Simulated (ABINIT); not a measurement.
# Optical-spectrum calculation, with input and output: Ti (part 1 of 2)

The run: optical-spectrum calculation of Ti (2 atoms in the cell). Method and program: Kohn-Sham DFT of a periodic cell, PBE, PseudoDojo NC SR PBE v0.4.1 standard, no spin polarisation (ABINIT 10.8.3).

The structure derives from an entry of the Crystallography Open Database.

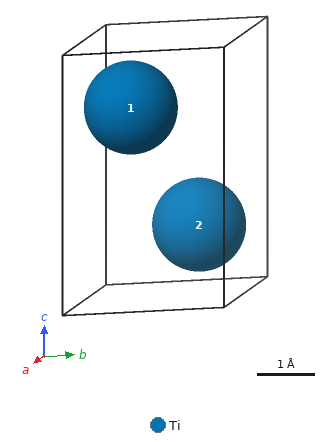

*The input geometry (spheres-only view of the cell of the calculation, seen slightly off an axis; atoms are numbered from 1 in the order of the input). An atom can appear more than once, as a periodic image.*

Input file
```
# Datasets
ndtset 3

# Pseudopotentials
pp_dirpath "./"
pseudos "Ti.upf"

# Structure
acell 3*1.0 Angstrom
rprim
     2.9500000000     0.0000000000     0.0000000000
    -1.4750000000     2.5547749412     0.0000000000
     0.0000000000     0.0000000000     4.6800000000
ntypat 1
znucl 22
natom 2
typat 1 1
xred
            2/3            1/3            3/4
            1/3            2/3            1/4

# Plane-wave basis
ecut 952.398519 eV

# k points
ngkpt 16 16 10
nshiftk 1
shiftk 0.0 0.0 0.5
istwfk *1

# Exchange and correlation
ixc 11

# Bands and occupations
occopt 3
tsmear 0.00499791

# SCF cycle
nstep 80

# Output
iomode 3
prteig 0
prtebands 0

# Dataset 1: ground state
nband1 16
tolvrs1 1.0e-12
prtden1 1
prtwf1 0
kptopt1 1

# Dataset 2: empty bands at fixed density
iscf2 -3
getden2 1
nband2 22
nbdbuf2 4
tolwfr2 1.0e-12
nstep2 120
prtden2 0
kptopt2 1

# Dataset 3: wave functions and velocity matrix elements in the full zone
optdriver3 8
wfk_task3 "wfk_optics_fullbz"
getwfk3 2
nband3 18
kptopt3 1
prtevk3 1
inclvkb3 2
```

File optic.abi
```
&FILES
 ddkfile_1 = 'runo_DS3_1_EVK.nc',
 ddkfile_2 = 'runo_DS3_2_EVK.nc',
 ddkfile_3 = 'runo_DS3_3_EVK.nc',
 wfkfile = 'runo_DS3_WFK.nc'
/
&PARAMETERS
 broadening = 0.001837,
 domega = 0.002,
 maxomega = 0.8,
 scissor = 0.000000,
 tolerance = 0.002
/
&COMPUTATIONS
 num_lin_comp = 2,
 lin_comp = 11,33,
 num_nonlin_comp = 0
/
```

Command:
```bash
mpirun --bind-to none -np 4 abinit run.abi > log 2>&1
optic optic.abi > optic.log 2>&1
```

The program's output
```
.Version 10.8.3 of ABINIT
 DATASET    1 : space group P6_3/m m c (#194); Bravais hP (primitive hexag.)
================================================================================
 Values of the parameters that define the memory need for DATASET  1.
     intxc =       0    ionmov =       0      iscf =       7    lmnmax =       6
     lnmax =       6     mgfft =      48  mpssoang =       3    mqgrid =    3001
     natom =       2  nloc_mem =       1    nspden =       1   nspinor =       1
    nsppol =       1      nsym =      24    n1xccc =    2501    ntypat =       1
    occopt =       3   xclevel =       2
       mpw =        2394          nfft =       43200          nkpt =         150
================================================================================
================================================================================

 DATASET    2 : space group P6_3/m m c (#194); Bravais hP (primitive hexag.)
================================================================================
 Values of the parameters that define the memory need for DATASET  2.
     intxc =       0    ionmov =       0      iscf =      -3    lmnmax =       6
     lnmax =       6     mgfft =      48  mpssoang =       3    mqgrid =    3001
     natom =       2  nloc_mem =       1    nspden =       1   nspinor =       1
    nsppol =       1      nsym =      24    n1xccc =    2501    ntypat =       1
    occopt =       3   xclevel =       2
       mpw =        2394          nfft =       43200          nkpt =         150
================================================================================
================================================================================

 DATASET    3 : space group P6_3/m m c (#194); Bravais hP (primitive hexag.)
================================================================================
 Values of the parameters that define the memory need for DATASET  3.
     intxc =       0    ionmov =       0      iscf =       7    lmnmax =       6
     lnmax =       6     mgfft =      48  mpssoang =       3    mqgrid =    3001
     natom =       2  nloc_mem =       1    nspden =       1   nspinor =       1
    nsppol =       1      nsym =      24    n1xccc =    2501    ntypat =       1
    occopt =       3   xclevel =       2
       mpw =        2394          nfft =       43200          nkpt =         150
================================================================================
================================================================================

--------------------------------------------------------------------------------
------------- Echo of variables that govern the present computation ------------
--------------------------------------------------------------------------------
 -outvars: echo values of preprocessed input variables --------
            acell      1.8897261259E+00  1.8897261259E+00  1.8897261259E+00 Bohr
              amu      4.78800000E+01
             ecut      3.50000000E+01 Hartree
           getden1          0
           getden2          1
           getden3          0
           getwfk1          0
           getwfk2          0
           getwfk3          2
             iscf1          7
             iscf2         -3
             iscf3          7
              ixc          11
           jdtset        1    2    3
                       outvar_i_n : Printing only first  50 k-points.
         kptrlatt       16    0    0      0   16    0      0    0   10
          kptrlen      8.84391827E+01
            natom           2
            nband1         16
            nband2         22
            nband3         18
           nbdbuf1          0
           nbdbuf2          4
           nbdbuf3          0
           ndtset           3
            ngfft          30      30      48
             nkpt         150
            nstep1         80
            nstep2        120
            nstep3         80
             nsym          24
           ntypat           1
                       prtocc : prtvol=0, do not print more k-points.
                       prtocc : prtvol=0, do not print more k-points.
                       prtocc : prtvol=0, do not print more k-points.
           occopt           3
        optdriver1          0
        optdriver2          0
        optdriver3          8
           prtden1          1
           prtden2          0
           prtden3          1
        prtebands           0
           prteig           0
           prtevk1          0
           prtevk2          0
           prtevk3          1
            prtwf1          0
            prtwf2          1
            prtwf3          1
            rprim      2.9500000000E+00  0.0000000000E+00  0.0000000000E+00
                      -1.4750000000E+00  2.5547749412E+00  0.0000000000E+00
                       0.0000000000E+00  0.0000000000E+00  4.6800000000E+00
           shiftk      0.00000000E+00  0.00000000E+00  5.00000000E-01
          spgroup         194
           tolvrs1     1.00000000E-12
           tolvrs2     0.00000000E+00
           tolvrs3     0.00000000E+00
           tolwfr1     0.00000000E+00
           tolwfr2     1.00000000E-12
           tolwfr3     0.00000000E+00
           tsmear      4.99791000E-03 Hartree
            typat      1  1
         wfk_task1          0
         wfk_task2          0
         wfk_task3          7
                       outvars : Printing only first  50 k-points.
           xangst      1.4750000000E+00  8.5159164707E-01  3.5100000000E+00
                      -1.5418983827E-17  1.7031832941E+00  1.1700000000E+00
            xcart      2.7873460357E+00  1.6092749841E+00  6.6329387019E+00
                      -2.9137656573E-17  3.2185499681E+00  2.2109795673E+00
             xred      6.6666666667E-01  3.3333333333E-01  7.5000000000E-01
                       3.3333333333E-01  6.6666666667E-01  2.5000000000E-01
            znucl       22.00000

================================================================================

 chkinp: Checking input parameters for consistency, jdtset=   1.

 chkinp: Checking input parameters for consistency, jdtset=   2.

 chkinp: Checking input parameters for consistency, jdtset=   3.

================================================================================
== DATASET  1 ==================================================================

--- !DatasetInfo
iteration_state: {dtset: 1, }
dimensions: {natom: 2, nkpt: 150, mband: 16, nsppol: 1, nspinor: 1, nspden: 1, mpw: 2394, }
cutoff_energies: {ecut:  35.0, pawecutdg:  -1.0, }
electrons: {nelect:   2.40000000E+01, charge:   0.00000000E+00, occopt:   3.00000000E+00, tsmear:   4.99791000E-03, }
meta: {optdriver: 0, ionmov: 0, optcell: 0, iscf: 7, paral_kgb: 0, }
...

 Exchange-correlation functional for the present dataset will be:
  GGA: Perdew-Burke-Ernzerhof functional - ixc=11
  J.P.Perdew, K.Burke, M.Ernzerhof, PRL 77, 3865 (1996)

 Real(R)+Recip(G) space primitive vectors, cartesian coordinates (Bohr,Bohr^-1):
 R(1)=  5.5746921  0.0000000  0.0000000  G(1)=  0.1793821  0.1035663  0.0000000
 R(2)= -2.7873460  4.8278250  0.0000000  G(2)=  0.0000000  0.2071326  0.0000000
 R(3)=  0.0000000  0.0000000  8.8439183  G(3)=  0.0000000  0.0000000  0.1130721
 Unit cell volume ucvol=  2.3802201E+02 bohr^3
 Angles (23,13,12)=  9.00000000E+01  9.00000000E+01  1.20000000E+02 degrees

 getcut: wavevector=  0.0000  0.0000  0.0000  ngfft=  30  30  48
         ecut(hartree)=     35.000   => boxcut(ratio)=   2.02219

--- Pseudopotential description ------------------------------------------------
- pspini: atom type   1  psp file is ./Ti.upf
  22.00000  12.00000  171031                  znucl, zion, pspdat
12 -101130 2 -1 1586                          pspcod,pspxc,lmax,lloc,mmax
     nproj     2     2     2

   7.04709386E+02                                ecore*ucvol(ha*bohr**3)
--------------------------------------------------------------------------------

================================================================================

--- !BeginCycle
iteration_state: {dtset: 1, }
solver: {iscf: 7, nstep: 80, nline: 4, wfoptalg: 0, }
tolerances: {tolvrs: 1.00E-12, }
...

     iter   Etot(hartree)      deltaE(h)  residm     vres2
 ETOT  1  -118.58494765239    -1.186E+02 1.984E-01 7.584E+01
 ETOT  2  -118.68690642802    -1.020E-01 3.219E-02 6.686E+01
 ETOT  3  -118.71193756671    -2.503E-02 6.728E-03 5.183E-01
 ETOT  4  -118.71260217520    -6.646E-04 9.721E-03 5.444E-02
 ETOT  5  -118.71272322861    -1.211E-04 4.494E-03 7.163E-03
 ETOT  6  -118.71275505136    -3.182E-05 4.821E-03 7.287E-04
 ETOT  7  -118.71276497302    -9.922E-06 1.824E-03 6.991E-04
 ETOT  8  -118.71276904510    -4.072E-06 3.067E-03 6.563E-05
 ETOT  9  -118.71277043455    -1.389E-06 1.178E-03 3.330E-04
 ETOT 10  -118.71277123934    -8.048E-07 1.456E-03 6.815E-05
 ETOT 11  -118.71277155853    -3.192E-07 7.824E-04 7.174E-05
 ETOT 12  -118.71277174110    -1.826E-07 8.830E-04 3.563E-05
 ETOT 13  -118.71277182571    -8.462E-08 9.527E-04 3.928E-05
 ETOT 14  -118.71277188435    -5.864E-08 1.089E-03 1.563E-05
 ETOT 15  -118.71277191837    -3.402E-08 1.039E-03 6.968E-07
 ETOT 16  -118.71277193632    -1.795E-08 1.486E-03 3.695E-07
 ETOT 17  -118.71277194788    -1.156E-08 8.980E-04 5.031E-08
 ETOT 18  -118.71277195560    -7.713E-09 1.600E-03 1.634E-08
 ETOT 19  -118.71277196105    -5.455E-09 7.801E-04 1.409E-08
 ETOT 20  -118.71277196504    -3.991E-09 1.362E-03 1.807E-08
 ETOT 21  -118.71277196801    -2.968E-09 5.846E-04 2.193E-08
 ETOT 22  -118.71277197029    -2.278E-09 9.616E-04 1.761E-08
 ETOT 23  -118.71277197205    -1.761E-09 3.801E-04 1.862E-08
 ETOT 24  -118.71277197343    -1.381E-09 5.980E-04 3.571E-08
 ETOT 25  -118.71277197453    -1.099E-09 2.504E-04 4.616E-08
 ETOT 26  -118.71277197540    -8.713E-10 3.446E-04 8.538E-08
 ETOT 27  -118.71277197613    -7.249E-10 2.203E-04 5.950E-08
 ETOT 28  -118.71277197673    -6.052E-10 3.050E-04 1.546E-09
 ETOT 29  -118.71277197721    -4.822E-10 1.910E-04 5.411E-10
 ETOT 30  -118.71277197761    -3.986E-10 2.981E-04 1.383E-11
 ETOT 31  -118.71277197794    -3.315E-10 1.637E-04 2.210E-12
 ETOT 32  -118.71277197822    -2.800E-10 2.819E-04 7.680E-12
 ETOT 33  -118.71277197842    -1.921E-10 1.390E-04 2.481E-13

 At SCF step   33       vres2   =  2.48E-13 < tolvrs=  1.00E-12 =>converged.

 Cartesian components of stress tensor (hartree/bohr^3)
  sigma(1 1)=  6.90312520E-05  sigma(3 2)=  0.00000000E+00
  sigma(2 2)=  6.90312516E-05  sigma(3 1)=  0.00000000E+00
  sigma(3 3)=  7.27730866E-05  sigma(2 1)=  0.00000000E+00
```
